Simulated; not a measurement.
# Magnons of FeO

Wuestite (FeO, space group Fm3̄m, No. 225), a = 4.311 Å. Magnons computed with PBEsol with a Hubbard term (U − J = 4.5 eV on Fe, a chosen value on which the result depends), from exchange couplings between the atomic moments.

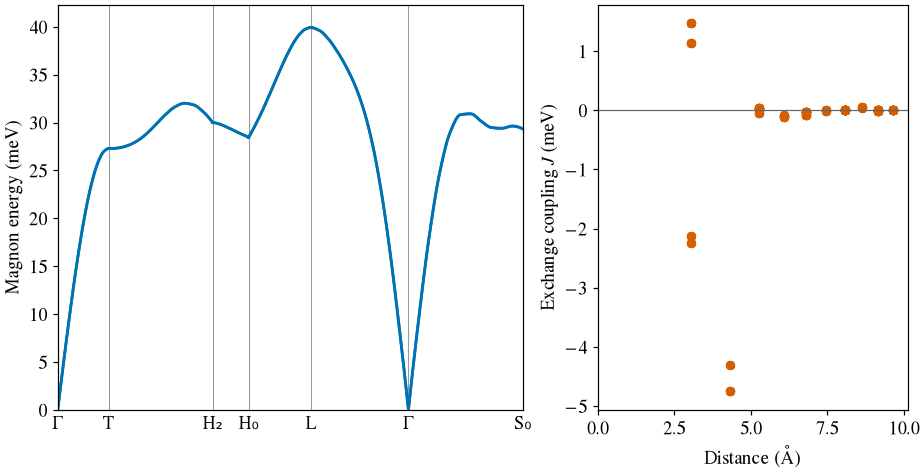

The order computed is antiferromagnetic, with moments of 3.42 μB on Fe. It is the lowest of the few orders that were tried for this material, which needn't be the order found in nature. Two branches, one for each magnetic atom of the cell and coinciding, reach up to 39.9 meV, at L. From Γ towards T the energy starts out roughly in proportion to the wavevector, as it should in an antiferromagnet. The right-hand panel shows the strongest couplings. The largest, −4.8 meV between Fe atoms 4.31 Å apart, favours antiparallel moments. Energies are minus the sum of J e·e′ over all pairs, each counted twice, with unit vectors e. The energy of a magnon is set by couplings divided by the moment that turns. Here that is 3.9 μB an atom, more than the 3.4 μB inside the region counted as the atom: part of the spin density lies outside it. The path runs in the Brillouin zone of the magnetic cell, which is smaller than that of the crystal. The calculation knows no magnetic anisotropy, which would open a small gap at Γ.

Cost of the run (SCF, exchange couplings and bands, from a saved state, PBEsol+U, spin-polarised, FeO, 4 atoms, k-mesh 12×12×6, cutoff 420 eV): 48 min of wall time on 4 threads of Intel Xeon 6975P-C (Granite Rapids), shared host. The earlier runs whose files it reads are not counted.
